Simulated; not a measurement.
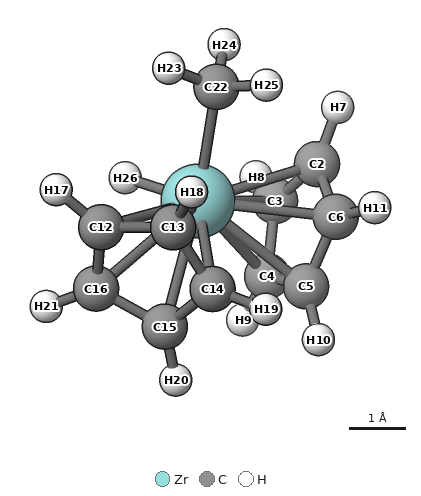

Figure 1. The input geometry (ball-and-stick view, seen at a tilt; atoms are numbered from 1 in the order of the input). Sticks mark near contacts. Bond lengths as drawn: C–C 1.41 to 1.42 Å, C–H 1.08 to 1.10 Å, C–Zr 2.25 to 2.62 Å and H–Zr 1.76 Å.

C₁₁H₁₄Zr: geometry relaxation (part 1 of 2)

The run: geometry relaxation of C₁₁H₁₄Zr. Method and program: RKS r2SCAN-D4/def2-SVP.

The geometry: GFN2-xTB start. Figures and captions count atoms from 1; the log counts them from 0 in places.

## The program's output
```
Functional definition: r2SCAN
  name "r2SCAN"
  cite "Furness, Kaplan, Ning, Perdew & Sun, J. Phys. Chem. Lett. 11, 8208 (2020) doi:10.1021/acs.jpclett.0c02405"
  cite "Furness, Kaplan, Ning, Perdew & Sun, J. Phys. Chem. Lett. 11, 9248 (2020) doi:10.1021/acs.jpclett.0c03077"
  parent r2scan
  parameter k0 = 0.174
  parameter k1 = 0.065
  parameter a1 = 4.9479
  exchange = r2scan_x(k0 = k0, k1 = k1, a1 = a1)
  correlation = r2scan_c
these checks for a lower state are left out or cut short: stability, starts, cluster_reference, orbital_swaps, neighbouring_geometries, increment
2828 factors; their error is unknown
mean field evaluation 1: about -12878.4150 eV, gradient 9.4e1 eV
mean field evaluation 2: about -12813.2105 eV, gradient 1.8e2 eV
mean field evaluation 4: about -12901.0673 eV, gradient 1.8e1 eV
mean field evaluation 8: about -12901.9719 eV, gradient 1.5e-1 eV
mean field evaluation 16: about -12901.8368 eV, gradient 4.1e-3 eV
mean field -12901.83677592 eV, -474.1337563360 hartree, gradient 2.3e-6 eV, S^2 0.000000; 0 other end points of the search recorded, 0 dependent functions left out
the calculation of the forces begins
reference -12901.83680226 eV, -474.1337573041 hartree; 46, 46 occupied and 209, 209 virtual orbitals, 2828 factors
relax step   1: F+E_penalty+E_count = -12902.07096141 eV  Δ(F+E_penalty+E_count) = +0.000e0 eV  max|allowed force component| = 1.437e0 eV/Å  Δτ_max = 0.0000 Å  (24 SCF iters, accepted)
these checks for a lower state are left out or cut short: stability, starts, cluster_reference, orbital_swaps, neighbouring_geometries, increment
2828 factors; their error is unknown
mean field evaluation 32: about -12902.3011 eV, gradient 4.4e-3 eV
mean field -12902.16943266 eV, -474.1459812456 hartree, gradient 2.6e-6 eV, S^2 0.000000; 0 other end points of the search recorded, 0 dependent functions left out
[... from here on the field's lines of each further geometry are left out, up to the last ...]
relax step   2: F+E_penalty+E_count = -12902.40120808 eV  Δ(F+E_penalty+E_count) = -3.302e-1 eV  max|allowed force component| = 7.120e-1 eV/Å  Δτ_max = 0.1996 Å  (27 SCF iters, accepted)
relax step   3: F+E_penalty+E_count = -12902.51451010 eV  Δ(F+E_penalty+E_count) = -1.133e-1 eV  max|allowed force component| = 1.892e-1 eV/Å  Δτ_max = 0.1923 Å  (21 SCF iters, accepted)
relax step   4: F+E_penalty+E_count = -12902.52531168 eV  Δ(F+E_penalty+E_count) = -1.080e-2 eV  max|allowed force component| = 9.965e-2 eV/Å  Δτ_max = 0.0850 Å  (21 SCF iters, accepted)
relax step   5: F+E_penalty+E_count = -12902.52456405 eV  Δ(F+E_penalty+E_count) = +7.476e-4 eV  max|allowed force component| = 1.767e-1 eV/Å  Δτ_max = 0.1346 Å  (21 SCF iters, rejected (line search))
relax step   6: F+E_penalty+E_count = -12902.52899818 eV  Δ(F+E_penalty+E_count) = -3.686e-3 eV  max|allowed force component| = 3.745e-2 eV/Å  Δτ_max = 0.0653 Å  (21 SCF iters, accepted)
relax step   7: F+E_penalty+E_count = -12902.52983087 eV  Δ(F+E_penalty+E_count) = -8.327e-4 eV  max|allowed force component| = 6.165e-2 eV/Å  Δτ_max = 0.0834 Å  (21 SCF iters, accepted)
relax step   8: F+E_penalty+E_count = -12902.53027588 eV  Δ(F+E_penalty+E_count) = -4.450e-4 eV  max|allowed force component| = 3.912e-2 eV/Å  Δτ_max = 0.0245 Å  (22 SCF iters, accepted)
relax step   9: F+E_penalty+E_count = -12902.53072487 eV  Δ(F+E_penalty+E_count) = -4.490e-4 eV  max|allowed force component| = 4.501e-2 eV/Å  Δτ_max = 0.0214 Å  (23 SCF iters, accepted)
relax step  10: F+E_penalty+E_count = -12902.53105365 eV  Δ(F+E_penalty+E_count) = -3.288e-4 eV  max|allowed force component| = 9.215e-2 eV/Å  Δτ_max = 0.0734 Å  (21 SCF iters, accepted)
relax step  11: F+E_penalty+E_count = -12902.53161108 eV  Δ(F+E_penalty+E_count) = -5.574e-4 eV  max|allowed force component| = 3.011e-2 eV/Å  Δτ_max = 0.0091 Å  (23 SCF iters, accepted)
relax step  12: F+E_penalty+E_count = -12902.53221202 eV  Δ(F+E_penalty+E_count) = -6.009e-4 eV  max|allowed force component| = 1.922e-2 eV/Å  Δτ_max = 0.0458 Å  (21 SCF iters, accepted)
relax step  13: F+E_penalty+E_count = -12902.51996779 eV  Δ(F+E_penalty+E_count) = +1.224e-2 eV  max|allowed force component| = 5.064e-1 eV/Å  Δτ_max = 0.1912 Å  (20 SCF iters, rejected (line search))
relax step  14: F+E_penalty+E_count = -12902.53379267 eV  Δ(F+E_penalty+E_count) = -1.581e-3 eV  max|allowed force component| = 7.046e-2 eV/Å  Δτ_max = 0.0930 Å  (19 SCF iters, accepted)
relax step  15: F+E_penalty+E_count = -12902.53355675 eV  Δ(F+E_penalty+E_count) = +2.359e-4 eV  max|allowed force component| = 1.921e-1 eV/Å  Δτ_max = 0.0974 Å  (20 SCF iters, rejected (line search))
relax step  16: F+E_penalty+E_count = -12902.53555599 eV  Δ(F+E_penalty+E_count) = -1.763e-3 eV  max|allowed force component| = 3.630e-2 eV/Å  Δτ_max = 0.0477 Å  (20 SCF iters, accepted)
relax step  17: F+E_penalty+E_count = -12902.53687440 eV  Δ(F+E_penalty+E_count) = -1.318e-3 eV  max|allowed force component| = 4.899e-2 eV/Å  Δτ_max = 0.0497 Å  (20 SCF iters, accepted)
relax step  18: F+E_penalty+E_count = -12902.53966777 eV  Δ(F+E_penalty+E_count) = -2.793e-3 eV  max|allowed force component| = 6.294e-2 eV/Å  Δτ_max = 0.0724 Å  (20 SCF iters, accepted)
relax step  19: F+E_penalty+E_count = -12902.54272381 eV  Δ(F+E_penalty+E_count) = -3.056e-3 eV  max|allowed force component| = 1.341e-1 eV/Å  Δτ_max = 0.1100 Å  (20 SCF iters, accepted)
relax step  20: F+E_penalty+E_count = -12902.54417907 eV  Δ(F+E_penalty+E_count) = -1.455e-3 eV  max|allowed force component| = 1.998e-1 eV/Å  Δτ_max = 0.0848 Å  (20 SCF iters, accepted)
relax step  21: F+E_penalty+E_count = -12902.54695912 eV  Δ(F+E_penalty+E_count) = -2.780e-3 eV  max|allowed force component| = 1.600e-1 eV/Å  Δτ_max = 0.0445 Å  (21 SCF iters, accepted)
relax step  22: F+E_penalty+E_count = -12902.55171901 eV  Δ(F+E_penalty+E_count) = -4.760e-3 eV  max|allowed force component| = 7.493e-2 eV/Å  Δτ_max = 0.0837 Å  (20 SCF iters, accepted)
relax step  23: F+E_penalty+E_count = -12902.55419586 eV  Δ(F+E_penalty+E_count) = -2.477e-3 eV  max|allowed force component| = 1.504e-1 eV/Å  Δτ_max = 0.1465 Å  (20 SCF iters, accepted)
relax step  24: F+E_penalty+E_count = -12902.55561435 eV  Δ(F+E_penalty+E_count) = -1.418e-3 eV  max|allowed force component| = 1.089e-1 eV/Å  Δτ_max = 0.0396 Å  (21 SCF iters, accepted)
relax step  25: F+E_penalty+E_count = -12902.55714720 eV  Δ(F+E_penalty+E_count) = -1.533e-3 eV  max|allowed force component| = 4.977e-2 eV/Å  Δτ_max = 0.0219 Å  (21 SCF iters, accepted)
relax step  26: F+E_penalty+E_count = -12902.55821273 eV  Δ(F+E_penalty+E_count) = -1.066e-3 eV  max|allowed force component| = 3.175e-2 eV/Å  Δτ_max = 0.0442 Å  (20 SCF iters, accepted)
the calculation of the forces begins
reference -12902.32536298 eV, -474.1517115792 hartree; 46, 46 occupied and 209, 209 virtual orbitals, 2828 factors
relax step  27: F+E_penalty+E_count = -12902.55909924 eV  Δ(F+E_penalty+E_count) = -8.865e-4 eV  max|allowed force component| = 4.810e-2 eV/Å  Δτ_max = 0.1125 Å  (20 SCF iters, accepted)
these checks for a lower state are left out or cut short: stability, starts, cluster_reference, orbital_swaps, neighbouring_geometries, increment
2828 factors; their error is unknown
mean field -12902.32604819 eV, -474.1517367602 hartree, gradient 2.9e-6 eV, S^2 0.000000; 0 other end points of the search recorded, 0 dependent functions left out
the calculation of the forces begins
reference -12902.32607442 eV, -474.1517377242 hartree; 46, 46 occupied and 209, 209 virtual orbitals, 2828 factors
relax step  28: F+E_penalty+E_count = -12902.55979239 eV  Δ(F+E_penalty+E_count) = -6.931e-4 eV  max|allowed force component| = 2.917e-2 eV/Å  Δτ_max = 0.0149 Å  (22 SCF iters, accepted)
```

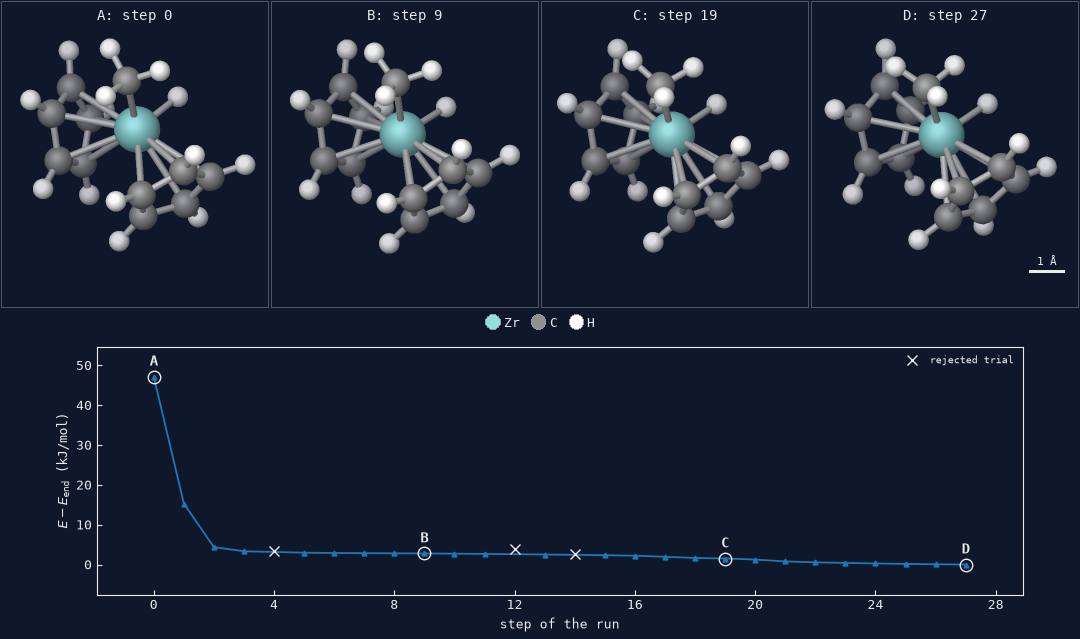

Figure 2. Frames of the relaxation (ball-and-stick view, seen at a tilt) above the curves, on which the letters mark them (the first geometry is step 0 here and step 1 in the log).

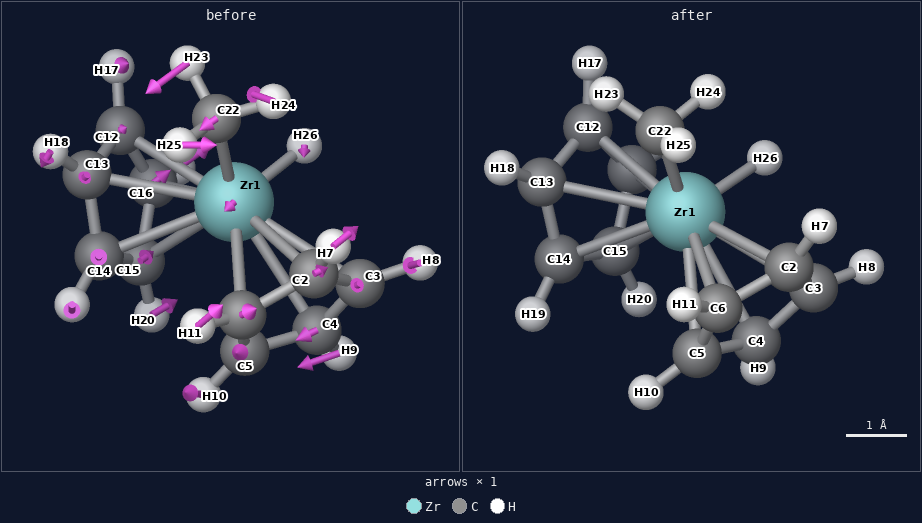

Figure 3. Before (left) and after (right) the relaxation, at one scale (ball-and-stick view, seen at a tilt). The pink arrows give the displacements, at true length. After 27 geometry steps the energy has fallen by 47.2 kJ/mol. The largest force component goes from 1.4 to 0.029 eV/Å. The line search rejected the trial steps at points 4, 12, 14 (counted from 0) and went back. The largest move after the best rigid fit is that of H23, 0.99 Å. Largest moves by element: H 0.99 Å, C 0.51 Å, Zr 0.26 Å. Among the contacts that change: Zr1–H26 1.763 → 1.859 Å, Zr1–C4 2.594 → 2.503 Å, Zr1–C3 2.616 → 2.531 Å, Zr1–C16 2.610 → 2.532 Å. Among the angles that change: Zr1–C22–H24 111.5° → 86.1°, Zr1–C22–H23 112.1° → 121.9°, Zr1–C4–H9 125.3° → 118.5°. (Atoms are counted from 1 in the order of the input.)

```
Total energy: -12902.55981862 eV, -474.1603276652 hartree
Atom 0 at     0.320429    -0.091892     0.012463 Å, force    -0.000185    -0.001123     0.007444 eV/Å
Atom 1 at     0.511396     0.239576     2.514424 Å, force    -0.014921    -0.016193    -0.021221 eV/Å
Atom 2 at     0.148144    -1.121226     2.318321 Å, force    -0.010491     0.025152     0.011808 eV/Å
Atom 3 at    -1.150130    -1.142817     1.743676 Å, force    -0.001944     0.024344    -0.009484 eV/Å
Atom 4 at    -1.593931     0.205494     1.599627 Å, force     0.029168    -0.012017     0.007526 eV/Å
Atom 5 at    -0.566920     1.057401     2.085088 Å, force    -0.009382    -0.018824     0.006435 eV/Å
Atom 6 at     1.463085     0.595769     2.912791 Å, force    -0.008073    -0.007533    -0.006405 eV/Å
Atom 7 at     0.756769    -1.990424     2.563929 Å, force    -0.010172     0.013575    -0.001458 eV/Å
Atom 8 at    -1.715823    -2.036172     1.474038 Å, force     0.012211     0.014656     0.004244 eV/Å
Atom 9 at    -2.563596     0.524717     1.214544 Å, force     0.016600    -0.006445     0.004851 eV/Å
Atom 10 at    -0.591483     2.147459     2.103223 Å, force    -0.000457    -0.016381     0.001802 eV/Å
Atom 11 at     0.662119    -0.193713    -2.494572 Å, force    -0.004795    -0.008036    -0.004586 eV/Å
Atom 12 at    -0.361882     0.763024    -2.273835 Å, force    -0.012904    -0.006651     0.019813 eV/Å
Atom 13 at    -1.477507     0.086488    -1.713287 Å, force     0.015459    -0.004576    -0.013357 eV/Å
Atom 14 at    -1.145946    -1.298226    -1.614221 Å, force     0.004894     0.007727    -0.003697 eV/Å
Atom 15 at     0.173755    -1.471768    -2.105645 Å, force    -0.003173     0.017437     0.003185 eV/Å
Atom 16 at     1.660311     0.015674    -2.883761 Å, force    -0.012806    -0.001854     0.002078 eV/Å
Atom 17 at    -0.295466     1.832471    -2.473510 Å, force     0.001968    -0.008632     0.003250 eV/Å
Atom 18 at    -2.433249     0.539278    -1.445574 Å, force     0.010605    -0.006197    -0.004033 eV/Å
Atom 19 at    -1.799765    -2.087302    -1.240098 Å, force     0.008658     0.003522    -0.003671 eV/Å
Atom 20 at     0.718756    -2.412583    -2.169243 Å, force    -0.006280     0.009860     0.000996 eV/Å
Atom 21 at     1.654858     1.701447    -0.067315 Å, force    -0.013166    -0.014182    -0.018720 eV/Å
Atom 22 at     1.822973     2.259551    -1.000588 Å, force    -0.000461     0.003046    -0.000524 eV/Å
Atom 23 at     2.509422     0.973262     0.019772 Å, force     0.008906    -0.006184     0.005761 eV/Å
Atom 24 at     1.749111     2.389684     0.785565 Å, force     0.004578     0.012353     0.006077 eV/Å
Atom 25 at     1.544572    -1.485190     0.134190 Å, force    -0.003834     0.003156     0.001885 eV/Å
Dipole moment:    -0.307439     0.066371    -0.012351 e Å
Checks for a lower state left out: stability, starts, cluster_reference, orbital_swaps, neighbouring_geometries, increment
```

The r2SCAN-D4/def2-SVP relaxation behind this (26 atoms in its input) took 4.2 min on 4 threads of Arm Neoverse V2. Launch command: `dft run in.yaml --threads 4 --pin off --events-out ev --progress --plain --max-ram 6963MiB`. The host was shared, so the time is rough. The program was a development build.
